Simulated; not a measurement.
# Heat capacity of Cu from its phonons

Copper (Cu, space group Fm3̄m, No. 225), a = 3.519 Å. The phonons behind the curve were computed with LDA from force constants that density-functional perturbation theory gave on 4 × 4 × 4 wavevectors, at the computed lattice constants.

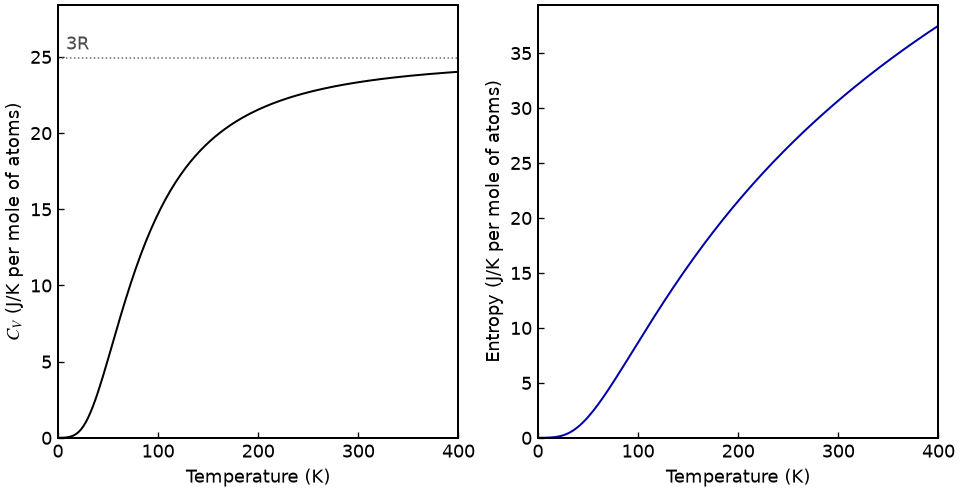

At 300 K the heat capacity is 23.3 J/K per mole of atoms, 94 % of the classical 3R = 24.9. It passes half of the classical value at 85 K. The highest phonon frequency is 273 cm⁻¹, which corresponds to 393 K: far below that temperature the stiffest modes are hardly excited. The vibrational entropy at 300 K is 30.7 J/K per mole of atoms. All of this is harmonic, at constant volume.

Measured cost: 4.4 min on 4 threads of Arm Neoverse V2, shared host (DFPT phonons, LDA, Cu, 1 atom, k-mesh 24×24×24, cutoff 420 eV, q-mesh 4×4×4).
